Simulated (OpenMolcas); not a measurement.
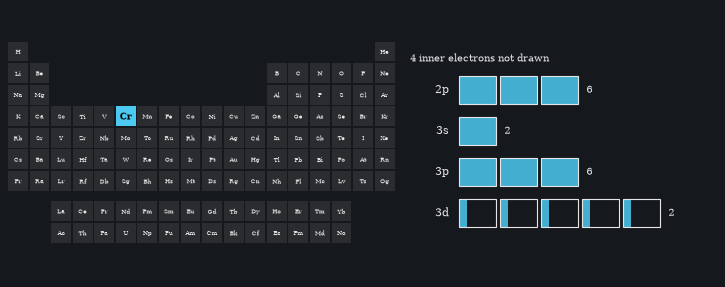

Figure 1. Left, the place of chromium in the periodic table; right, the outer shells of the leading configuration of the lowest level: a box for each of the 2l + 1 orbitals, shaded by the share of the shell that is filled, with the electron count at the right.

**Multiconfigurational calculation, with input and output: Cr⁴⁺**

Cr⁴⁺, among 5 point charges of −2 e at 1.8 Å, trigonal bipyramid (D3h), axial distortion 1.11, whose field is part of the energies. Computed at this level: state-averaged SS-CASPT2, IPEA shift 0.25, imaginary shift 0.1 hartree, closed shells 3s 3p correlated, active space 2 electrons in the shell 3d, basis ANO-RCC-VTZP, DKH2 scalar Hamiltonian, spin-orbit coupling by RASSI with atomic mean-field integrals (OpenMolcas).

## Input file
```
&GATEWAY
Coord
1

Cr 0.0 0.0 0.0
Basis=ANO-RCC-VTZP
Group=NoSym
NoMove
AngMom=0.0 0.0 0.0
AMFI
XField
5 Angstrom 0
1.800000 0.000000 0.000000 -2.000000
-0.900000 1.558846 0.000000 -2.000000
-0.900000 -1.558846 0.000000 -2.000000
0.000000 0.000000 1.998000 -2.000000
0.000000 0.000000 -1.998000 -2.000000
&SEWARD
&RASSCF
FileOrb=start.orb
Symmetry=1
Spin=3
nActEl=2 0 0
Inactive=9
Ras2=5
CIRoot=10 10 1
SDav=10
CIMx=300
Iter=120 100
PrWF=0.3
OrbListing=Nothing
MaxOrb=0
LevShft=1.5
>>> COPY $Project.JobIph JOB001
&RASSCF
FileOrb=start.orb
Symmetry=1
Spin=1
nActEl=2 0 0
Inactive=9
Ras2=5
CIRoot=15 15 1
SDav=15
CIMx=300
Iter=120 100
PrWF=0.3
OrbListing=Nothing
MaxOrb=0
LevShft=1.5
>>> COPY $Project.JobIph JOB002
&RASSI
NrOfJobIphs=2 10 15
1 2 3 4 5 6 7 8 9 10
1 2 3 4 5 6 7 8 9 10 11 12 13 14 15
IphNames
JOB001
JOB002
EJob
SpinOrbit
DIPRint=1.0
SOCoupling=1000.0
Subsets=2
Property=9
'ANGMOM' 1 'ANGMOM' 2 'ANGMOM' 3 'MLTPL  1' 1 'MLTPL  1' 2 'MLTPL  1' 3
'AMFI' 1 'AMFI' 2 'AMFI' 3
SOProperty=3
'ANGMOM' 1 'ANGMOM' 2 'ANGMOM' 3
>>> COPY JOB001 $Project.JobIph
&CASPT2
Multistate=10 1 2 3 4 5 6 7 8 9 10
NoMult
Frozen=5
IPEA=0.25
Imaginary=0.1
MaxIter=60
WThr=0.0 0.3 0.05
PrWF=0.5
NoMix
>>> COPY JOB002 $Project.JobIph
&CASPT2
Multistate=15 1 2 3 4 5 6 7 8 9 10 11 12 13 14 15
NoMult
Frozen=5
IPEA=0.25
Imaginary=0.1
MaxIter=60
WThr=0.0 0.3 0.05
PrWF=0.5
NoMix
```

The file start.orb holds starting orbitals from an earlier step. A driver script formed the levels outside the program, from RASSI's spin-orbit matrix and the CASPT2 energies (for multi-state variants, the effective Hamiltonian), averaged over the components of each term or state. The log and the time are those of the CASPT2 step.

Hardware: 1 thread of Arm Neoverse V1, 24 GiB of memory available, shared host.

Command:
```bash
OMP_NUM_THREADS=1 MOLCAS_MEM=1689 MOLCAS_PROJECT=a pymolcas a.inp > a.log  # once for each step of the input, in one work folder
```

## Log (extracts)
```
--- CASPT2 ---
Orbital specifications:
      -----------------------

      Symmetry species                           1
                                                 a
      Frozen orbitals                            5
      Inactive orbitals                          4
      Active orbitals                            5
      Secondary orbitals                        45
      Deleted orbitals                           0
      Number of basis functions                 59
Type of calculation                        SS-CASPT2
      Fock operator                              state-specific
      IPEA shift                                 0.25
      Real shift                                 0.00
      Imaginary shift                            0.10
      The input orbitals will be transformed to quasi-canonical
Reference energy:       -1057.3118786578
      E2 (Non-variational):      -0.3007014101
      Shift correction:          -0.0000627716
      E2 (Variational):          -0.3007641817
      Total energy:           -1057.6126428395
      Residual norm:              0.0000002174
      Reference weight:           0.96155
      Contributions to the CASPT2 correlation energy
      Active & Virtual Only:         -0.0056097285
      One Inactive Excited:          -0.1102905188
      Two Inactive Excited:          -0.1848011629
Reference energy:       -1057.3067303025
      E2 (Non-variational):      -0.3027684982
      Shift correction:          -0.0000653635
      E2 (Variational):          -0.3028338616
      Total energy:           -1057.6095641641
      Residual norm:              0.0000005584
      Reference weight:           0.96087
      Contributions to the CASPT2 correlation energy
      Active & Virtual Only:         -0.0057648148
      One Inactive Excited:          -0.1113288013
      Two Inactive Excited:          -0.1856748821
::    CASPT2 Root  1     Total energy:  -1057.61264284
::    CASPT2 Root  2     Total energy:  -1057.60956416
::    CASPT2 Root  3     Total energy:  -1057.60955144
::    CASPT2 Root  4     Total energy:  -1057.60686851
::    CASPT2 Root  5     Total energy:  -1057.60686832
::    CASPT2 Root  6     Total energy:  -1057.59091311
::    CASPT2 Root  7     Total energy:  -1057.59048318
::    CASPT2 Root  8     Total energy:  -1057.53146135
::    CASPT2 Root  9     Total energy:  -1057.53146161
::    CASPT2 Root 10     Total energy:  -1057.52977281
--- CASPT2 ---
Orbital specifications:
      -----------------------

      Symmetry species                           1
                                                 a
      Frozen orbitals                            5
      Inactive orbitals                          4
      Active orbitals                            5
      Secondary orbitals                        45
      Deleted orbitals                           0
      Number of basis functions                 59
Type of calculation                        SS-CASPT2
      Fock operator                              state-specific
      IPEA shift                                 0.25
      Real shift                                 0.00
      Imaginary shift                            0.10
      The input orbitals will be transformed to quasi-canonical
Reference energy:       -1057.2338414592
      E2 (Non-variational):      -0.3163978897
      Shift correction:          -0.0000748917
      E2 (Variational):          -0.3164727814
      Total energy:           -1057.5503142406
      Residual norm:              0.0000005759
      Reference weight:           0.95779
      Contributions to the CASPT2 correlation energy
      Active & Virtual Only:         -0.0138346240
      One Inactive Excited:          -0.1092249224
      Two Inactive Excited:          -0.1933383433
Reference energy:       -1057.2338414585
      E2 (Non-variational):      -0.3163978598
      Shift correction:          -0.0000748864
      E2 (Variational):          -0.3164727462
      Total energy:           -1057.5503142047
      Residual norm:              0.0000005760
      Reference weight:           0.95779
      Contributions to the CASPT2 correlation energy
      Active & Virtual Only:         -0.0138346080
      One Inactive Excited:          -0.1092248832
      Two Inactive Excited:          -0.1933383686
::    CASPT2 Root  1     Total energy:  -1057.55031424
::    CASPT2 Root  2     Total energy:  -1057.55031420
::    CASPT2 Root  3     Total energy:  -1057.54863178
::    CASPT2 Root  4     Total energy:  -1057.54850585
::    CASPT2 Root  5     Total energy:  -1057.54435498
::    CASPT2 Root  6     Total energy:  -1057.50989043
::    CASPT2 Root  7     Total energy:  -1057.50981439
::    CASPT2 Root  8     Total energy:  -1057.50418731
::    CASPT2 Root  9     Total energy:  -1057.50397665
::    CASPT2 Root 10     Total energy:  -1057.50009201
::    CASPT2 Root 11     Total energy:  -1057.50009190
::    CASPT2 Root 12     Total energy:  -1057.49781650
::    CASPT2 Root 13     Total energy:  -1057.49775373
::    CASPT2 Root 14     Total energy:  -1057.49626615
::    CASPT2 Root 15     Total energy:  -1057.36795031
```

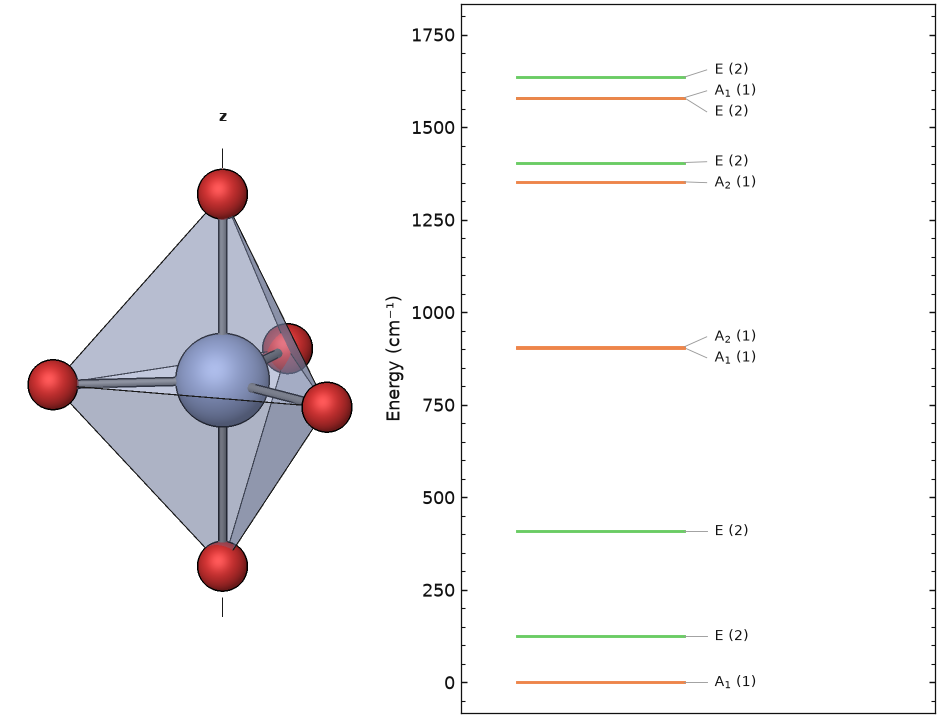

Figure 2. Cr⁴⁺ (3d²) among 5 point charges of −2 e at 1.8 Å, arranged as: trigonal bipyramid (D3h), axial distortion 1.11, with its levels. Labels give the representation in O, Td, D4 or D3 as the site allows (double group for half-integer spin) where it could be assigned and, in brackets, the degeneracy; spin-free states, where drawn, share the zero of the spin-orbit levels. The ground level is A₁, non-degenerate, 100 % from states of spin multiplicity 3. The next level lies at 124 cm⁻¹ (E).

## Results in brief

- outcome: converged
- energy of the lowest spin-free term: −1057.61264 hartree
- energy of the lowest spin-orbit level: −1057.61377 hartree
- CASPT2 correlation energy: −0.3008 hartree
- largest spread among components of a term: 94.4 cm⁻¹
- lowest reference weight: 0.952
- wall time: 5.9 s

## Notes

The components of ³E, which symmetry makes degenerate, are split by 94 cm⁻¹ in CASPT2. This is an artefact; the levels of such states rest on averages and are uncertain by about as much. Caveats: point charges lack covalency, field too small at true ligand charges.
